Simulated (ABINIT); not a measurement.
# Run report: TiAs, positron calculation (part 1 of 2)

TiAs (P6₃/mmc, 4 atoms in the cell), computed with Kohn-Sham DFT of a periodic cell, PBEsol, JTH PAW PBE v2.0, no spin polarisation (ABINIT 10.8.3).

The structure derives from a Materials Project entry.

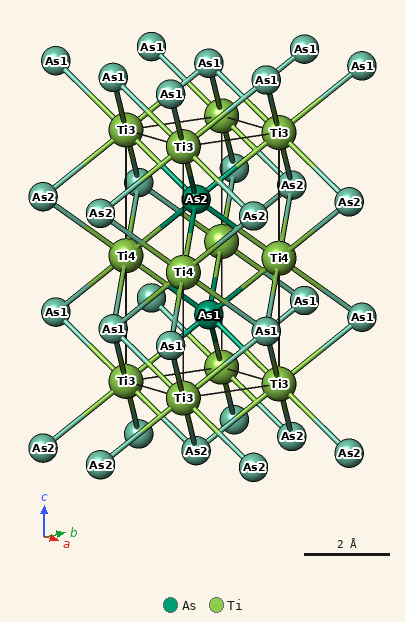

Fig. 1: The structure as given in the input (ball-and-stick view of the cell of the calculation, seen slightly off an axis; neighbours outside the cell are drawn fainter; atoms are numbered from 1 in the order of the input). An atom can appear more than once, as a periodic image. Near neighbours in the periodic cell (some may lie outside the picture): As has 6 Ti at 2.60 Å; Ti has 6 As at 2.60 Å.

Input file:
```
# Datasets
ndtset 2

# Pseudopotentials
pp_dirpath "./"
pseudos "As.GGA_PBE-JTH.xml, Ti.GGA_PBE-JTH.xml"

# Structure
acell 3.6801875022 3.6801875022 6.02366704 Angstrom
rprim
     1.0000000000     0.0000000000     0.0000000000
    -0.5000000000     0.8660254038     0.0000000000
     0.0000000000     0.0000000000     1.0000000000
ntypat 2
znucl 33 22
natom 4
typat 1 1 2 2
xred
            1/3            2/3            1/4
            2/3            1/3            3/4
            0.0            0.0            0.0
            0.0            0.0            1/2

# Plane-wave basis
ecut 13.0
pawecutdg 26.0

# Exchange and correlation
ixc -116133

# SCF cycle
nstep 80

# Output
iomode 3
prteig 0
prtebands 0
prtwf 0

# Dataset 1: electrons
kptopt1 1
ngkpt1 6 6 4
nshiftk1 1
shiftk1 0.0 0.0 0.0
nband1 33
occopt1 3
tsmear1 0.00183747
tolvrs1 1.0e-10
prtden1 1

# Dataset 2: positron in the electrons' density
positron2 1
ixcpositron2 1
getden2 1
kptopt2 0
nkpt2 1
kpt2 0.0 0.0 0.0
nband2 1
occopt2 2
occ2 1.0
posocc2 1.0
toldfe2 1.0e-7
nline2 10
nnsclo2 2
optforces2 0
optstress2 0
prtden2 0
```

Hardware: 1 thread of Arm Neoverse V1, 24 GiB of memory available, shared host.

Launch command:
```bash
abinit run.abi > log 2>&1
```

Log:
```
.Version 10.8.3 of ABINIT
 DATASET    1 : space group P6_3/m m c (#194); Bravais hP (primitive hexag.)
================================================================================
 Values of the parameters that define the memory need for DATASET  1.
     intxc =       0    ionmov =       0      iscf =      17    lmnmax =      18
     lnmax =       6     mgfft =      40  mpssoang =       3    mqgrid =    3001
     natom =       4  nloc_mem =       2    nspden =       1   nspinor =       1
    nsppol =       1      nsym =      24    n1xccc =       1    ntypat =       2
    occopt =       3   xclevel =       2
       mpw =        1086          nfft =       23040          nkpt =          21
 PAW method is used; the additional fine FFT grid is defined by:
   mgfftf=        54    nfftf =     55296
================================================================================
================================================================================

 DATASET    2 : space group P6_3/m m c (#194); Bravais hP (primitive hexag.)
================================================================================
 Values of the parameters that define the memory need for DATASET  2.
     intxc =       0    ionmov =       0      iscf =      17    lmnmax =      18
     lnmax =       6     mgfft =      40  mpssoang =       3    mqgrid =    3001
     natom =       4  nloc_mem =       2    nspden =       1   nspinor =       1
    nsppol =       1      nsym =      24    n1xccc =       1    ntypat =       2
    occopt =       2   xclevel =       2
       mpw =         550          nfft =       23040          nkpt =           1
 PAW method is used; the additional fine FFT grid is defined by:
   mgfftf=        54    nfftf =     55296
================================================================================
================================================================================

--------------------------------------------------------------------------------
------------- Echo of variables that govern the present computation ------------
--------------------------------------------------------------------------------
 -outvars: echo values of preprocessed input variables --------
            acell      6.9545464711E+00  6.9545464711E+00  1.1383080979E+01 Bohr
              amu      7.49215900E+01  4.78800000E+01
             ecut      1.30000000E+01 Hartree
           getden1          0
           getden2          1
              ixc     -116133
           jdtset        1    2
           kptopt1          1
           kptopt2          0
         kptrlatt        6    0    0      0    6    0      0    0    4
          kptrlen1     4.17272788E+01
          kptrlen2     3.00000000E+01
            natom           4
            nband1         33
            nband2          1
           ndtset           2
            ngfft          24      24      40
          ngfftdg          32      32      54
             nkpt1         21
             nkpt2          1
            nline1          4
            nline2         10
           nnsclo1          0
           nnsclo2          2
            nstep          80
             nsym          24
           ntypat           2
           occopt1          3
           occopt2          2
        optforces1          2
        optforces2          0
        optstress1          1
        optstress2          0
        pawecutdg      2.60000000E+01 Hartree
         positron1          0
         positron2          1
           prtden1          1
           prtden2          0
        prtebands           0
           prteig           0
            prtwf           0
            rprim      1.0000000000E+00  0.0000000000E+00  0.0000000000E+00
                      -5.0000000000E-01  8.6602540380E-01  0.0000000000E+00
                       0.0000000000E+00  0.0000000000E+00  1.0000000000E+00
           shiftk1     0.00000000E+00  0.00000000E+00  0.00000000E+00
           shiftk2     5.00000000E-01  5.00000000E-01  5.00000000E-01
          spgroup         194
           toldfe1     0.00000000E+00 Hartree
           toldfe2     1.00000000E-07 Hartree
           tolvrs1     1.00000000E-10
           tolvrs2     0.00000000E+00
           tsmear1     1.83747000E-03 Hartree
           tsmear2     1.00000000E-02 Hartree
            typat      1  1  2  2
           useylm           1
           xangst      8.8570777869E-17  2.1247572451E+00  1.5059167600E+00
                       1.8400937511E+00  1.0623786226E+00  4.5177502800E+00
                       0.0000000000E+00  0.0000000000E+00  0.0000000000E+00
                       0.0000000000E+00  0.0000000000E+00  3.0118335200E+00
            xcart      1.6737451293E-16  4.0152092773E+00  2.8457702448E+00
                       3.4772732356E+00  2.0076046386E+00  8.5373107344E+00
                       0.0000000000E+00  0.0000000000E+00  0.0000000000E+00
                       0.0000000000E+00  0.0000000000E+00  5.6915404896E+00
             xred      3.3333333333E-01  6.6666666667E-01  2.5000000000E-01
                       6.6666666667E-01  3.3333333333E-01  7.5000000000E-01
                       0.0000000000E+00  0.0000000000E+00  0.0000000000E+00
                       0.0000000000E+00  0.0000000000E+00  5.0000000000E-01
            znucl       33.00000   22.00000

================================================================================

 chkinp: Checking input parameters for consistency, jdtset=   1.

 chkinp: Checking input parameters for consistency, jdtset=   2.

================================================================================
== DATASET  1 ==================================================================

--- !DatasetInfo
iteration_state: {dtset: 1, }
dimensions: {natom: 4, nkpt: 21, mband: 33, nsppol: 1, nspinor: 1, nspden: 1, mpw: 1086, }
cutoff_energies: {ecut:  13.0, pawecutdg:  26.0, }
electrons: {nelect:   5.40000000E+01, charge:   0.00000000E+00, occopt:   3.00000000E+00, tsmear:   1.83747000E-03, }
meta: {optdriver: 0, ionmov: 0, optcell: 0, iscf: 17, paral_kgb: 0, }
...

 Real(R)+Recip(G) space primitive vectors, cartesian coordinates (Bohr,Bohr^-1):
 R(1)=  6.9545465  0.0000000  0.0000000  G(1)=  0.1437908  0.0830177  0.0000000
 R(2)= -3.4772732  6.0228139  0.0000000  G(2)=  0.0000000  0.1660353  0.0000000
 R(3)=  0.0000000  0.0000000 11.3830810  G(3)=  0.0000000  0.0000000  0.0878497
 Unit cell volume ucvol=  4.7679104E+02 bohr^3
 Angles (23,13,12)=  9.00000000E+01  9.00000000E+01  1.20000000E+02 degrees

 Coarse grid specifications (used for wave-functions):

 getcut: wavevector=  0.0000  0.0000  0.0000  ngfft=  24  24  40
         ecut(hartree)=     13.000   => boxcut(ratio)=   2.12621

 Fine grid specifications (used for densities):

 getcut: wavevector=  0.0000  0.0000  0.0000  ngfft=  32  32  54
         ecut(hartree)=     26.000   => boxcut(ratio)=   2.00461

--- Pseudopotential description ------------------------------------------------
- pspini: atom type   1  psp file is ./As.GGA_PBE-JTH.xml
 Pseudopotential format is: paw10
 basis_size (lnmax)=  6 (lmn_size= 18), orbitals=   0   0   1   1   2   2
 Spheres core radius: rc_sph= 2.10391912
 Shapefunction is BESSEL type: shapef(r,l)=aa(1,l)*jl(q(1,l)*r)+aa(2,l)*jl(q(2,l)*r)
 Radius for shape functions =  1.70360438
 Compensation charge density is not taken into account in XC energy/potential

- pspini: atom type   2  psp file is ./Ti.GGA_PBE-JTH.xml
 Pseudopotential format is: paw10
 basis_size (lnmax)=  6 (lmn_size= 18), orbitals=   0   0   1   1   2   2
 Spheres core radius: rc_sph= 2.30802695
 Shapefunction is BESSEL type: shapef(r,l)=aa(1,l)*jl(q(1,l)*r)+aa(2,l)*jl(q(2,l)*r)
 Radius for shape functions =  2.01037111
 Compensation charge density is not taken into account in XC energy/potential

   5.28449971E+03                                ecore*ucvol(ha*bohr**3)
--------------------------------------------------------------------------------

================================================================================

--- !BeginCycle
iteration_state: {dtset: 1, }
solver: {iscf: 17, nstep: 80, nline: 4, wfoptalg: 10, }
tolerances: {tolvrs: 1.00E-10, }
...

     iter   Etot(hartree)      deltaE(h)  residm     nres2
 ETOT  1  -339.05678461189    -3.391E+02 2.756E+01 4.295E+00
 ETOT  2  -345.12833785302    -6.072E+00 8.391E-02 1.362E+01
 ETOT  3  -345.05722164187     7.112E-02 1.020E-01 4.294E+00
 ETOT  4  -345.01741148604     3.981E-02 8.533E-03 3.925E-01
 ETOT  5  -345.01462819599     2.783E-03 1.152E-02 1.008E-02
 ETOT  6  -345.01465391368    -2.572E-05 1.642E-03 1.383E-03
 ETOT  7  -345.01465775792    -3.844E-06 6.074E-04 1.280E-04
 ETOT  8  -345.01466133321    -3.575E-06 9.211E-04 4.209E-04
 ETOT  9  -345.01465879328     2.540E-06 3.589E-04 8.402E-06
 ETOT 10  -345.01465889206    -9.878E-08 4.946E-04 3.611E-06
 ETOT 11  -345.01465888325     8.811E-09 3.902E-04 2.079E-08
 ETOT 12  -345.01465888498    -1.731E-09 2.827E-04 7.440E-09
 ETOT 13  -345.01465888509    -1.111E-10 4.157E-04 3.499E-10
 ETOT 14  -345.01465888511    -1.273E-11 2.496E-04 5.680E-11

 At SCF step   14       nres2   =  5.68E-11 < tolvrs=  1.00E-10 =>converged.

 Cartesian components of stress tensor (hartree/bohr^3)
  sigma(1 1)=  1.32470733E-04  sigma(3 2)=  0.00000000E+00
  sigma(2 2)=  1.32470732E-04  sigma(3 1)=  0.00000000E+00
  sigma(3 3)=  7.50821098E-05  sigma(2 1)=  0.00000000E+00

--- !ResultsGS
iteration_state: {dtset: 1, }
comment   : Summary of ground state results
lattice_vectors:
- [  6.9545465,   0.0000000,   0.0000000, ]
- [ -3.4772732,   6.0228139,   0.0000000, ]
- [  0.0000000,   0.0000000,  11.3830810, ]
lattice_lengths: [   6.95455,    6.95455,   11.38308, ]
lattice_angles: [ 90.000,  90.000, 120.000, ] # degrees, (23, 13, 12)
lattice_volume:   4.7679104E+02
convergence: {deltae: -1.273E-11, res2:  5.680E-11, residm:  2.496E-04, diffor: null, }
etotal    :  -3.45014659E+02
entropy   :   0.00000000E+00
fermie    :   2.82949392E-01
cartesian_stress_tensor: # hartree/bohr^3
- [  1.32470733E-04,   0.00000000E+00,   0.00000000E+00, ]
- [  0.00000000E+00,   1.32470732E-04,   0.00000000E+00, ]
- [  0.00000000E+00,   0.00000000E+00,   7.50821098E-05, ]
pressure_GPa:  -3.3346E+00
xred      :
- [  3.3333E-01,   6.6667E-01,   2.5000E-01, As]
- [  6.6667E-01,   3.3333E-01,   7.5000E-01, As]
- [  0.0000E+00,   0.0000E+00,   0.0000E+00, Ti]
- [  0.0000E+00,   0.0000E+00,   5.0000E-01, Ti]
cartesian_forces: # hartree/bohr
- [  3.09742150E-28,   5.36489142E-28,  -0.00000000E+00, ]
- [ -3.09742150E-28,  -5.36489142E-28,  -0.00000000E+00, ]
- [ -0.00000000E+00,  -0.00000000E+00,  -0.00000000E+00, ]
- [ -0.00000000E+00,  -0.00000000E+00,  -0.00000000E+00, ]
force_length_stats: {min:   0.00000000E+00, max:   6.19484301E-28, mean:   3.09742150E-28, }
...

 Integrated electronic density in atomic spheres:
 ------------------------------------------------
 Atom  Sphere_radius  Integrated_density
    1        2.10392         12.75162658
    2        2.10392         12.75162658
    3        2.30803         10.16469708
    4        2.30803         10.16469708

================================================================================

 ----iterations are completed or convergence reached----

 Mean square residual over all n,k,spin=   92.471E-08; max=  24.959E-05
 reduced coordinates (array xred) for    4 atoms
       0.333333333333      0.666666666667      0.250000000000
       0.666666666667      0.333333333333      0.750000000000
       0.000000000000      0.000000000000      0.000000000000
       0.000000000000      0.000000000000      0.500000000000
 rms dE/dt=  1.2437E-27; max dE/dt=  2.1541E-27; dE/dt below (all hartree)
    1      -0.000000000000     -0.000000000000      0.000000000000
    2       0.000000000000      0.000000000000      0.000000000000
    3       0.000000000000      0.000000000000      0.000000000000
    4       0.000000000000      0.000000000000      0.000000000000

 cartesian coordinates (angstrom) at end:
    1      0.00000000000000     2.12475724510165     1.50591676000000
    2      1.84009375110000     1.06237862255082     4.51775028000000
    3      0.00000000000000     0.00000000000000     0.00000000000000
    4      0.00000000000000     0.00000000000000     3.01183352000000

 cartesian forces (hartree/bohr) at end:
    1      0.00000000000000     0.00000000000000    -0.00000000000000
    2     -0.00000000000000    -0.00000000000000    -0.00000000000000
    3     -0.00000000000000    -0.00000000000000    -0.00000000000000
    4     -0.00000000000000    -0.00000000000000    -0.00000000000000
 frms,max,avg= 2.5290341E-28 5.3648914E-28   0.000E+00  0.000E+00  0.000E+00 h/b
```
